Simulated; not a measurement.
# AlN: a line through a two-coordinate scan, part 2 of 2

Aim: follow the energy of AlN (P6_3/mmc, No. 194; 4 atoms in the cell) along one coordinate, c/a of the conventional cell, with the other held at volume per atom = 9.539 Å³.

DFT PBEsol, scalar-relativistic, plane waves, PAW. Earlier steps stand in the parts before.

## (11) The run at (9.539 Å³, 1.295)

The input, input.yaml:

```yaml
crystal:
  lattice:
    - [3.2401500616, 0.0, 0.0]
    - [-1.6200750308, 2.8060522654, 0.0]
    - [0.0, 0.0, 4.1966423598]
  atoms:
    - { symbol: Al, position: [0.3333333333, 0.6666666667, 0.75] }
    - { symbol: Al, position: [0.6666666667, 0.3333333333, 0.25] }
    - { symbol: "N", position: [0.3333333333, 0.6666666667, 0.25] }
    - { symbol: "N", position: [0.6666666667, 0.3333333333, 0.75] }
basis:
  ecutwfc: 520.0
kpoints:
  mp_grid: { grid: [9, 9, 6] }
hamiltonian:
  xc: pbesol
scf:
  occupations: { method: gaussian, width: 0.05 }
output:
  forces: true
  stress: true
  eigenvalues: true
```

Run with:

```console
$ dft run input.yaml --threads 1 --pin off --max-ram 2048MiB --backend cpu --events-out ev --progress --plain --runs-dir out
```

Log, shortened:

```text
[...]
SCF converged after 6 iterations
Free energy (F): -1811.522259 eV
[...]
E sigma→0 (E₀):  -1811.522259 eV
Fermi energy:    11.232717 eV
[...]
--- Forces (eV/Å), atoms counted from 1 ---
  atom   1  Al     0.00000000    -0.00000000     0.00000000
  atom   2  Al     0.00000000     0.00000000     0.00000000
  atom   3  N      0.00000000     0.00000000     0.00000000
  atom   4  N      0.00000000    -0.00000000     0.00000000
[...]
--- Stress (GPa, compression-positive) ---
        9.451040      -0.000000       0.000000
       -0.000000       9.451040       0.000000
        0.000000       0.000000       1.125204
  P = ⅓ Tr σ = 6.6758 GPa (66.758 kbar)
--- Band table (eV; the first three rows and the last of 48) ---
  k-point 0: bands = ["-7.6459", "-3.9096", "2.2087", "6.1054", "6.1054", "7.6876", "7.6876", "9.5175", "12.9480", "14.2216", "17.9389", "17.9389"]
[...]
```

It took 0.57 s on 1 thread of AMD EPYC 9R45 (Zen 5), shared host; peak memory 0.36 GiB.

Energy on the map's scale: 10 meV/atom.

## (12) Grid point (9.539 Å³, 1.316)

input.yaml: that of step 11 with these lines changed.

```diff
@@ -2,5 +2,5 @@
   lattice:
-    - [3.2401500616, 0.0, 0.0]
-    - [-1.6200750308, 2.8060522654, 0.0]
-    - [0.0, 0.0, 4.1966423598]
+    - [3.2229069954, 0.0, 0.0]
+    - [-1.6114534977, 2.791119332, 0.0]
+    - [0.0, 0.0, 4.2416678966]
   atoms:
```

Run with:

```console
$ dft run input.yaml --threads 1 --pin off --max-ram 2048MiB --backend cpu --events-out ev --progress --plain --runs-dir out
```

Log, shortened:

```text
Warning: RAYON_NUM_THREADS=1 ignored (pool sized by the plan → 1); use --threads N
[...]
Pseudopotentials: kind: paw
Pseudopotential: Al, paw, valence charge 3, recommended cutoff 420 eV (normal), Al.paw
Pseudopotential: N, paw, valence charge 5, recommended cutoff 420 eV (normal), N.paw
Functional definition: PBEsol
[...]
Crystal: 4 atoms, lattice volume = 38.156 Å³
Basis set: ecut = 520 eV, 1005 PW (Γ), exchange–correlation on 48×48×64 points (8 copies of the dense FFT grid, shifted against one another)
Bands: 12, of which v1, the nominal top of the filled ones, is band 8 counted from 1 (7 counted from 0)
Symmetry: 24 space group operations
Space group: P63/mmc (ITA 194), of the structure as read, at distance tolerance 3.4e-5 Å
k-points: 48 of 486
[...]
SCF iter   1: F=—  HF=-1811.503550 eV  |F-HF|=—  |Δ(HF+E_count)|=         —  Δρ=7.95e-3  dr2=2.45e-2  ethr=1.77e-3  ⟨swp⟩=5.6  Hψ=3784  notcnv=0
[...]
SCF iter   6: F=-1811.496516 eV  HF=-1811.496516 eV  |F-HF|=3.52e-11  |Δ(HF+E_count)|=   1.32e-9  Δρ=5.10e-7  dr2=2.75e-11  ethr=1.74e-11  ⟨swp⟩=1.1  Hψ=1767  notcnv=0
[...]
SCF converged after 6 iterations
Free energy (F): -1811.496516 eV
[...]
E sigma→0 (E₀):  -1811.496516 eV
Fermi energy:    11.266945 eV
[...]
--- Forces (eV/Å), atoms counted from 1 ---
  atom   1  Al     0.00000000     0.00000000     0.00000000
  atom   2  Al     0.00000000    -0.00000000    -0.00000000
  atom   3  N      0.00000000    -0.00000000     0.00000000
  atom   4  N      0.00000000     0.00000000    -0.00000000
[...]
--- Stress (GPa, compression-positive) ---
       11.538178      -0.000000      -0.000000
       -0.000000      11.538178       0.000000
       -0.000000       0.000000      -0.385000
  P = ⅓ Tr σ = 7.5638 GPa (75.638 kbar)
--- Band table (eV; the first three rows and the last of 48) ---
  k-point 0: bands = ["-7.6384", "-3.9963", "2.1808", "6.1568", "6.1568", "7.6585", "7.6585", "9.5672", "12.9667", "14.3104", "18.0468", "18.0468"]
[...]
```

Run time: 0.76 s. Hardware: 1 thread of AMD EPYC 9R45 (Zen 5), shared host; peak memory 0.37 GiB.

That is 16 meV/atom from the zero.

## (13) Point (9.539 Å³, 1.337)

input.yaml: that of step 12 with these lines changed.

```diff
@@ -2,5 +2,5 @@
   lattice:
-    - [3.2229069954, 0.0, 0.0]
-    - [-1.6114534977, 2.791119332, 0.0]
-    - [0.0, 0.0, 4.2416678966]
+    - [3.2057055556, 0.0, 0.0]
+    - [-1.6028527778, 2.7762224482, 0.0]
+    - [0.0, 0.0, 4.28731061]
   atoms:
```

Run with:

```console
$ dft run input.yaml --threads 1 --pin off --max-ram 2048MiB --backend cpu --events-out ev --progress --plain --runs-dir out
```

Log, shortened:

```text
[...]
SCF converged after 6 iterations
Free energy (F): -1811.461577 eV
[...]
E sigma→0 (E₀):  -1811.461577 eV
Fermi energy:    11.293932 eV
[...]
--- Forces (eV/Å), atoms counted from 1 ---
  atom   1  Al    -0.00000000    -0.00000000     0.00000000
  atom   2  Al     0.00000000     0.00000000     0.00000000
  atom   3  N     -0.00000000     0.00000000     0.00000000
  atom   4  N     -0.00000000    -0.00000000     0.00000000
[...]
--- Stress (GPa, compression-positive) ---
       13.805546       0.000000       0.000000
        0.000000      13.805546       0.000000
        0.000000       0.000000      -1.680007
  P = ⅓ Tr σ = 8.6437 GPa (86.437 kbar)
--- Band table (eV; the first three rows and the last of 48) ---
  k-point 0: bands = ["-7.6328", "-4.0874", "2.1537", "6.2058", "6.2058", "7.6283", "7.6283", "9.6083", "12.9796", "14.4061", "18.1597", "18.1597"]
[...]
```

Run time: 0.57 s. Hardware: 1 thread of AMD EPYC 9R45 (Zen 5), shared host; peak memory 0.38 GiB.

On the map this point reads 25 meV/atom.

## (14) The line in numbers

What follows sums up all 2 parts.

```
c/a of the conventional cell  step  energy (meV/atom)  slope (meV/atom per unit)  pressure (GPa)  band gap on the k-mesh (eV)
                       1.158     3                 34                       −700            6.17                         3.70
                       1.176     4                 22                       −530            5.59                         3.66
                       1.195     6                 14                       −375            5.24                         3.62
                       1.215     7                  8                       −231            5.11                         3.58
                       1.234     8                4.6                        −96            5.19                         3.54
                       1.254     9                3.9                         28            5.48                         3.50
                       1.275    10                  6                        145            5.98                         3.46
                       1.295    11                 10                        255            6.68                         3.43
                       1.316    12                 16                        360            7.56                         3.40
                       1.337    13                 25                        460            8.64                         3.37
                       1.359     –                 36                        555            9.91                         3.35
```

Energies count from the relaxed crystal. Rows without a step come from runs not printed here or follow by symmetry. Slopes come from the forces (and the stress, where the cell changes), not from differences of energies.

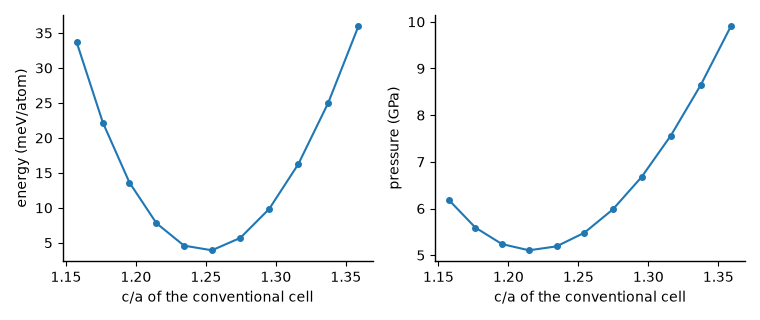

Energy and pressure along the line.

```csv
run,outcome
"step 5, run with accuracy high (against step 4)",0.0 meV/atom
```

Along the line the energy is lowest at 1.254, 3.9 meV/atom from the zero. Energies and slopes round the minimum, fitted together, put the minimum at 1.2497, with a curvature of about 6100 meV/atom per (unit)². The highest point computed, at 1.359, lies 32 meV/atom above the lowest. This is one cut through a surface in two coordinates; the map's lowest point lies off it.

The gaps are Kohn-Sham values of a semilocal functional, not quasiparticle or optical gaps. Such gaps usually fall short of the measured ones.
